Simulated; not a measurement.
**Single-point calculation, with input and output: Cu**

Cu (P6₃/mmc, 4 atoms in the cell), computed with DFT, PBE, plane waves, PAW, spin-polarised.

The structure derives from a Materials Project entry.

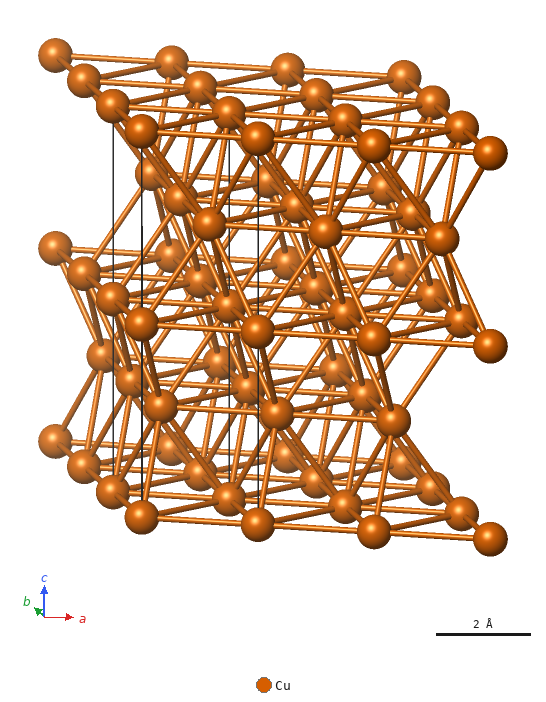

**Figure 1.** The structure as given in the input (ball-and-stick view of the cell of the calculation, repeated 3 × 3 × 1, seen slightly off an axis).

## Input
```yaml
crystal:
  lattice:
    - [2.586485013, 0.0, 0.0]
    - [-1.2932425065, 2.2399617278, 0.0]
    - [0.0, 0.0, 8.4494658405]
  atoms:
    - { symbol: Cu, position: [0.0, 0.0, 0.0] }
    - { symbol: Cu, position: [0.3333333333, 0.6666666667, 0.25] }
    - { symbol: Cu, position: [0.0, 0.0, 0.5] }
    - { symbol: Cu, position: [0.6666666667, 0.3333333333, 0.75] }
basis:
  ecutwfc: 420
kpoints:
  mp_grid: { grid: [18, 18, 6] }
hamiltonian:
  xc: pbe
scf:
  occupations: { method: cold, width: 0.001 }
output:
  forces: true
  eigenvalues: true
  stress: true
magnetization:
  spin_polarized: true
```

Command:
```bash
dft run input.yaml --threads 1 --pin off --max-ram 2560MiB --backend cpu --events-out ev --progress --plain --runs-dir out
```

## What the program printed
```
Engine: dft, aarch64-unknown-linux-gnu
Pseudopotentials: kind: paw
Pseudopotential: Cu, paw, valence charge 19, recommended cutoff 420 eV (normal), Cu.paw
Functional definition: PBE
  parameter kappa = 0.804
  parameter beta = 0.06672455060314922
  exchange = pbe_x(kappa = kappa, mu = beta*pi^2/3)
  correlation = pbe_c(beta = beta)
Crystal: 4 atoms, lattice volume = 48.953 Å³
Basis set: ecut = 420 eV, 959 PW (Γ), exchange–correlation on 36×36×120 points (8 copies of the dense FFT grid, shifted against one another)
Bands: 46, of which v1, the nominal top of the filled ones, is band 38 counted from 1 (37 counted from 0)
Symmetry: 24 space group operations
Space group: P63/mmc (ITA 194), of the structure as read, at distance tolerance 3.7e-5 Å
k-points: 148 of 1944
Non-local potential: Cu, projectors of the file, l = 0: 3, l = 1: 2, l = 2: 3, l = 3: 1
PAW form: soft (Blöchl's): semilocal exchange-correlation on the pseudo side does not see the compensation charge
PAW one-centre angular grid: Cu, 590 points (default); XC on 64 Gauss nodes
Initial density: superposition of atomic densities (chi_scale 0.1, normalization cell)
Initial wavefunctions: pseudopotential atomic-orbital guess
Functional: x = pbe(κ = 0.804, μ = 0.2195149727645171), c = pbe(β = 0.06672455060314922)
SCF iter   1: F=—  HF=-26504.254104 eV  |F-HF|=—  |Δ(HF+E_count)|=         —  Δρ=1.28e-1 (↑1.28e-1 ↓1.28e-1)  dr2=2.00e1  dr2_m=0.00e0  M=0.000 μB ∫|m|=0.000 μB  β_m=0.30  ethr=3.10e-3  ⟨swp⟩=4.9  Hψ=21788  notcnv=0
preconditioner: auto → Resta (q_TF=auto, 2.936 Å⁻¹)  ε∞=14.6  [insulator: Δε(μ)=0.003 eV  Ē_g=9.533 eV  σ=0.001 eV  W_gap=0.92  n_scr=24 (ndim 8)  ℏωp=35.2 eV  f_vac=0.000  D(μ)=12.98/eV (n_scr^D=264)  ε∞_Penn≈14.6]
spin=Collinear: Resta preconditioning applied to the charge; magnetization (m = ρ↑ − ρ↓) channel mixes plain (no charge-response kernel on spin).
SCF iter   2: F=—  HF=-26499.845856 eV  |F-HF|=—  |Δ(HF+E_count)|=   7.34e-1  S|Δr|=    1.10e1  Δρ=7.45e-2 (↑3.35e-2 ↓7.45e-2)  dr2=1.61e0  dr2_m=1.08e0  M=2.038 μB ∫|m|=2.038 μB  ethr=3.10e-3  ⟨swp⟩=3.0  Hψ=14677  notcnv=0  defer=399
Mixer restart at iter 2: flushing history
SCF iter   3: F=—  HF=-26501.199512 eV  |F-HF|=—  |Δ(HF+E_count)|=         —  Δρ=5.90e-2 (↑5.90e-2 ↓3.47e-2)  dr2=8.54e-1  dr2_m=8.41e-1  M=0.262 μB ∫|m|=0.262 μB  β_m=0.30  ethr=2.12e-3  ⟨swp⟩=3.1  Hψ=21843  notcnv=0  defer=362
SCF iter   4: F=—  HF=-26500.934709 eV  |F-HF|=—  |Δ(HF+E_count)|=   2.65e-1  S|Δr|=    0.00e0  Δρ=5.08e-2 (↑5.08e-2 ↓2.08e-2)  dr2=9.15e-1  dr2_m=4.39e-1  M=0.213 μB ∫|m|=0.213 μB  β_m=0.63  ethr=1.12e-3  ⟨swp⟩=2.5  Hψ=19122  notcnv=0  defer=727
SCF iter   5: F=—  HF=-26500.936153 eV  |F-HF|=—  |Δ(HF+E_count)|=   1.44e-3  S|Δr|=    0.00e0  Δρ=4.02e-2 (↑2.86e-2 ↓4.02e-2)  dr2=9.87e-1  dr2_m=1.90e-2  M=0.034 μB ∫|m|=0.034 μB  β_m=0.47  ethr=1.12e-3  ⟨swp⟩=2.1  Hψ=20984  notcnv=0  defer=727
Mixer restart at iter 5: flushing history
SCF iter   6: F=—  HF=-26500.632362 eV  |F-HF|=—  |Δ(HF+E_count)|=         —  Δρ=6.18e-3 (↑6.18e-3 ↓6.18e-3)  dr2=2.16e-2  dr2_m=0.00e0  M=0.000 μB ∫|m|=0.000 μB  β_m=0.47  ethr=1.12e-3  ⟨swp⟩=6.1  Hψ=17795  notcnv=0  defer=17
SCF iter   7: F=—  HF=-26500.656627 eV  |F-HF|=—  |Δ(HF+E_count)|=   2.43e-2  S|Δr|=    0.00e0  Δρ=3.44e-3 (↑3.44e-3 ↓3.44e-3)  dr2=7.06e-3  dr2_m=0.00e0  M=0.000 μB ∫|m|=0.000 μB  β_m=0.74  ethr=2.84e-5  ⟨swp⟩=2.2  Hψ=11931  notcnv=0  defer=389
SCF iter   8: F=—  HF=-26500.676009 eV  |F-HF|=—  |Δ(HF+E_count)|=   1.94e-2  S|Δr|=    0.00e0  Δρ=5.60e-3 (↑5.60e-3 ↓5.60e-3)  dr2=3.39e-2  dr2_m=0.00e0  M=0.000 μB ∫|m|=0.000 μB  β_m=0.57  ethr=9.28e-6  ⟨swp⟩=2.2  Hψ=12919  notcnv=0  defer=390
SCF iter   9: F=—  HF=-26500.665668 eV  |F-HF|=—  |Δ(HF+E_count)|=   1.03e-2  S|Δr|=    0.00e0  Δρ=9.98e-4 (↑9.98e-4 ↓9.98e-4)  dr2=8.31e-4  dr2_m=0.00e0  M=0.000 μB ∫|m|=0.000 μB  β_m=0.62  ethr=9.28e-6  ⟨swp⟩=3.0  Hψ=13163  notcnv=0  defer=390
SCF iter  10: F=—  HF=-26500.667540 eV  |F-HF|=—  |Δ(HF+E_count)|=   1.87e-3  S|Δr|=    0.00e0  Δρ=1.08e-3 (↑1.08e-3 ↓1.08e-3)  dr2=1.41e-3  dr2_m=0.00e0  M=0.000 μB ∫|m|=0.000 μB  β_m=0.44  ethr=1.09e-6  ⟨swp⟩=3.0  Hψ=14027  notcnv=0  defer=391
SCF iter  11: F=—  HF=-26500.667403 eV  |F-HF|=—  |Δ(HF+E_count)|=   1.37e-4  S|Δr|=    0.00e0  Δρ=1.20e-4 (↑1.20e-4 ↓1.20e-4)  dr2=2.42e-5  dr2_m=0.00e0  M=0.000 μB ∫|m|=0.000 μB  β_m=0.72  ethr=1.09e-6  ⟨swp⟩=2.2  Hψ=10358  notcnv=0  defer=391
SCF iter  12: F=—  HF=-26500.667409 eV  |F-HF|=—  |Δ(HF+E_count)|=   6.02e-6  S|Δr|=    0.00e0  Δρ=7.83e-5 (↑7.83e-5 ↓7.83e-5)  dr2=1.12e-5  dr2_m=0.00e0  M=0.000 μB ∫|m|=0.000 μB  β_m=0.86  ethr=3.18e-8  ⟨swp⟩=2.1  Hψ=10202  notcnv=0  defer=391
SCF iter  13: F=—  HF=-26500.667410 eV  |F-HF|=—  |Δ(HF+E_count)|=   7.12e-7  S|Δr|=    0.00e0  Δρ=1.23e-5 (↑1.23e-5 ↓1.23e-5)  dr2=2.50e-7  dr2_m=0.00e0  M=0.000 μB ∫|m|=0.000 μB  β_m=0.82  ethr=1.48e-8  ⟨swp⟩=2.6  Hψ=9876  notcnv=0  defer=391
SCF iter  14: F=—  HF=-26500.667410 eV  |F-HF|=—  |Δ(HF+E_count)|=   7.60e-8  S|Δr|=    0.00e0  Δρ=6.01e-6 (↑6.01e-6 ↓6.01e-6)  dr2=1.22e-7  dr2_m=0.00e0  M=0.000 μB ∫|m|=0.000 μB  β_m=0.91  ethr=1.32e-10  ⟨swp⟩=7.2  Hψ=24978  notcnv=0
iter 15 met the thresholds in force, and the SCF goes on: an eigenvalue changes by 0.66 meV, over its tolerance of 0.50 meV (output.eigenvalues, Limitations)
SCF iter  15: F=-26500.667410 eV  HF=-26500.667410 eV  |F-HF|=2.93e-8  |Δ(HF+E_count)|=   5.60e-8  S|Δr|=    0.00e0  Δρ=3.25e-6 (↑3.25e-6 ↓3.25e-6)  dr2=2.63e-8  dr2_m=0.00e0  M=0.000 μB ∫|m|=0.000 μB  β_m=0.93  ethr=1.32e-10  ⟨swp⟩=3.9  Hψ=20698  notcnv=0
SCF iter  16: F=-26500.667410 eV  HF=-26500.667410 eV  |F-HF|=4.07e-10  |Δ(HF+E_count)|=   5.06e-9  S|Δr|=    0.00e0  Δρ=7.10e-7 (↑7.10e-7 ↓7.10e-7)  dr2=6.32e-10  dr2_m=0.00e0  M=0.000 μB ∫|m|=0.000 μB  ethr=3.46e-11  ⟨swp⟩=1.7  Hψ=17454  notcnv=0
SCF 1 converged in 16 iterations: F = -26500.667410 eV  dr2 = 6.32e-10
  greatest PAW one-centre occupation: 1.000 electrons in one spin orbital (limit 2), on the Cu atom at site 0 (counted from 0), in its partial waves of l = 0
```

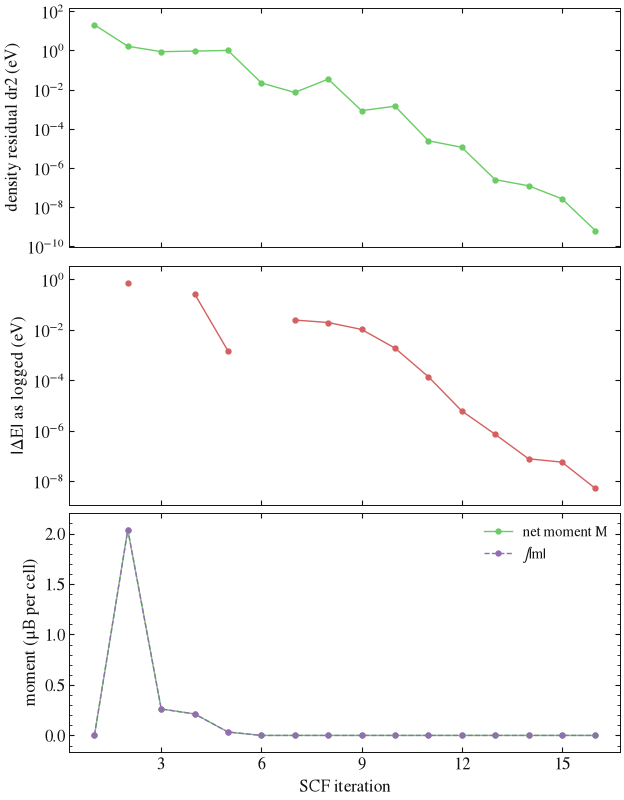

**Figure 2.** Convergence of the self-consistent field: density residual dr2, size of the energy change and magnetic moment against the SCF iteration. The residual comes down, with one marked jump up, by a factor of about 5, at step 8. The net moment starts and ends at 0.0 μB per cell, with excursions between 0.0 and 2.0 on the way, and ∫|m| falls to zero.

```
this state was not tested for a lower state beside it, because cold or Methfessel-Paxton smearing, or corrected tetrahedra, fill the levels in a way that the test cannot read (fill_not_monotonic; see scf.lower_state_search)
SCF converged after 16 iterations
an eigenvalue changed by more than its tolerance at an iteration that met the thresholds in force, so the SCF went on 1 time: the last check found none over its tolerance
Magnetization: 0.0000 μB (38.0000 up, 38.0000 down)
Absolute magnetization: 0.0000 μB (∫|ρ↑−ρ↓|)
Spin contamination: 0.0000 ħ² per cell (⟨S²⟩ above its minimum at these occupations)
Per-site moments (μB) at R_I (Å): [(0.0, 1.066925067870663), (0.0, 1.066925067870663), (0.0, 1.066925067870663), (0.0, 1.066925067870663)]
Free energy (F): -26500.667410 eV
Harris-Foulkes:  -26500.667410 eV  (|F-HF|=4.07e-10)
Internal energy: -26500.667410 eV  (E = F + TS)
E sigma→0 (E₀):  -26500.667410 eV
Entropy (-TS):   0.000001 eV (0.000 meV/atom)
Fermi energy:    15.968889 eV
--- Per-component energies (eV) ---
  E_band       = -1486.888087
  E_kinetic    = 1198.120060
  E_local      = -16464.136539  (includes V_loc(G=0)·N_el)
  E_nonlocal   = 1561.038894
  E_hartree    = 7244.819327
  E_xc         = -357.093551
  E_vxc        = -460.737650  (∫ρ·V_xc dr)
  E_paw        = -6653.345923  (= ΣΔE_a)
  E_vpaw       = -1810.813987  (= ΣTr[D̂ρ^β])
  E_aug_tail   = 0.001044  (compensation charges beyond the density's cutoff)
  E_ewald      = -13030.070723
  E_smearing   = 0.000001  (= −TS)
  E_closure    = -0.000000  (closes the sum)
  Σ components = -26500.667410   (vs F -26500.667410, Δ=0.00e0)
--- Forces (eV/Å), atoms counted from 1 ---
  atom   1  Cu     0.00000000    -0.00000000     0.00000000
  atom   2  Cu    -0.00000000    -0.00000000     0.00000000
  atom   3  Cu     0.00000000     0.00000000    -0.00000000
  atom   4  Cu     0.00000000     0.00000000     0.00000000
  max |Σ_I F_I| component: 4.63e-18 eV/Å
--- Stress (GPa, compression-positive) ---
       -2.939147      -0.000000      -0.000000
        0.000000      -2.939147      -0.000000
       -0.000000      -0.000000      -2.992359
  P = ⅓ Tr σ = -2.9569 GPa (-29.569 kbar)
--- Band table (eV; the first three rows and the last of 296) ---
  k-point 0 ↑: bands = ["-96.4719", "-96.4701", "-96.4548", "-96.4530", "-53.8837", "-53.8423", "-53.8315", "-53.8063", "-53.8063", "-53.8038", "-53.8038", "-53.7898", "-53.7862", "-53.7862", "-53.7838", "-53.7838", "6.8744", "8.9448", "8.9580", "11.1230", "12.8838", "12.8841", "13.1035", "13.1035", "13.1057", "13.1057", "13.1191", "13.2859", "13.2859", "13.3050", "13.3050", "13.7619", "13.7619", "13.9991", "13.9991", "14.1468", "14.1468", "14.4206", "14.4206", "15.0673", "19.5897", "28.1278", "28.1290", "36.9330", "37.2145", "37.2145"]
  k-point 1 ↑: bands = ["-96.4719", "-96.4702", "-96.4547", "-96.4531", "-53.8821", "-53.8501", "-53.8236", "-53.8061", "-53.8061", "-53.8040", "-53.8040", "-53.7914", "-53.7861", "-53.7861", "-53.7839", "-53.7839", "6.9362", "8.3562", "9.5856", "11.0844", "12.9059", "12.9316", "13.1068", "13.1116", "13.1116", "13.1152", "13.1152", "13.2718", "13.2718", "13.2908", "13.2908", "13.7791", "13.7791", "13.9767", "13.9767", "14.1765", "14.1765", "14.4067", "14.4067", "14.7567", "20.0584", "26.1936", "30.1521", "36.9683", "37.2628", "37.2628"]
  k-point 2 ↑: bands = ["-96.4716", "-96.4706", "-96.4544", "-96.4534", "-53.8775", "-53.8608", "-53.8129", "-53.8057", "-53.8057", "-53.8045", "-53.8045", "-53.7961", "-53.7856", "-53.7856", "-53.7843", "-53.7843", "7.1206", "7.8400", "10.1875", "10.9479", "12.9586", "13.0714", "13.1131", "13.1335", "13.1335", "13.1396", "13.1396", "13.2401", "13.2401", "13.2559", "13.2559", "13.8223", "13.8223", "13.9305", "13.9305", "14.1107", "14.2393", "14.2393", "14.3671", "14.3671", "21.1980", "24.3684", "32.2459", "36.4653", "37.0710", "37.4028"]
  k-point 147 ↓: bands = ["-96.4614", "-96.4614", "-96.4463", "-96.4463", "-53.8649", "-53.8649", "-53.8538", "-53.8538", "-53.8531", "-53.8531", "-53.8342", "-53.8342", "-53.8159", "-53.8159", "-53.8128", "-53.8128", "12.1241", "12.1241", "12.2048", "12.2048", "12.2689", "12.2689", "12.3917", "12.3917", "12.9103", "12.9103", "12.9383", "12.9383", "13.6354", "13.6354", "13.9178", "13.9178", "14.3278", "14.3278", "14.4145", "14.4145", "19.3078", "19.3078", "19.5412", "19.5412", "19.9703", "19.9703", "23.0403", "23.0403", "24.0867", "24.0867"]
```

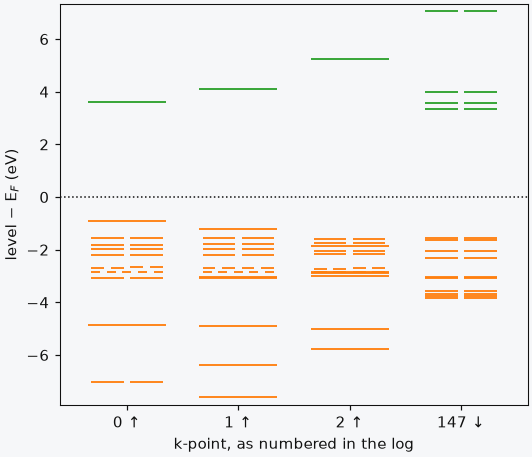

**Figure 3.** Kohn–Sham levels near the Fermi level (dotted) at the few k-points that the log prints; levels within 0.02 eV of each other stand side by side. The system is metallic on the full mesh.

## Summary

```csv
quantity,value
outcome,converged
space group (tolerance 0.01 Å),P6₃/mmc (194)
electrons treated,76
free energy,−26500.6674 eV
Fermi energy,15.969 eV
gap on the k-point mesh,none (metallic)
net moment of the cell,0.00 μB
integrated absolute moment,0.00 μB
pressure,−2.96 GPa
largest force (length of the vector),under 0.001 eV/Å
hardware,"1 thread of Arm Neoverse V2, 24 GiB of memory available, shared host"
wall time,33 s
peak memory,0.7 GiB
```

Settings chosen away from the usual ones: magnetization set to {"spin_polarized": true}; scf.occupations.method set to cold (from gaussian); scf.occupations.width set to 0.001 (from 0.1). The program warns: spin is on but no starting moments are given; the state was not tested for a lower one.
